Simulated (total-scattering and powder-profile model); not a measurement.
# Distances between atoms in BaRuO₃: the function G(r)

BaRuO₃, cubic, space group Pm3̄m (No. 221), with a = 4.064 Å (computed by DFT). The reduced pair distribution function G(r) below was computed from this structure for neutrons, with data up to Q = 40 Å⁻¹.

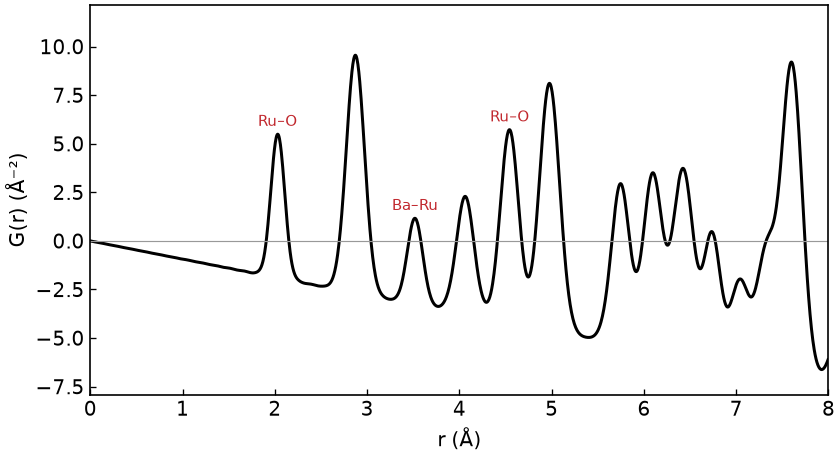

The first peak, at 2.03 Å, comes from Ru–O pairs: in the structure Ru has six O neighbours at 2.03 Å. Next come Ba–O pairs at 2.87 Å and O–O pairs at 2.87 Å. Below the first distance there are no pairs, so G(r) falls along −4πρ₀r, here with ρ₀ = 0.075 atoms/Å³.
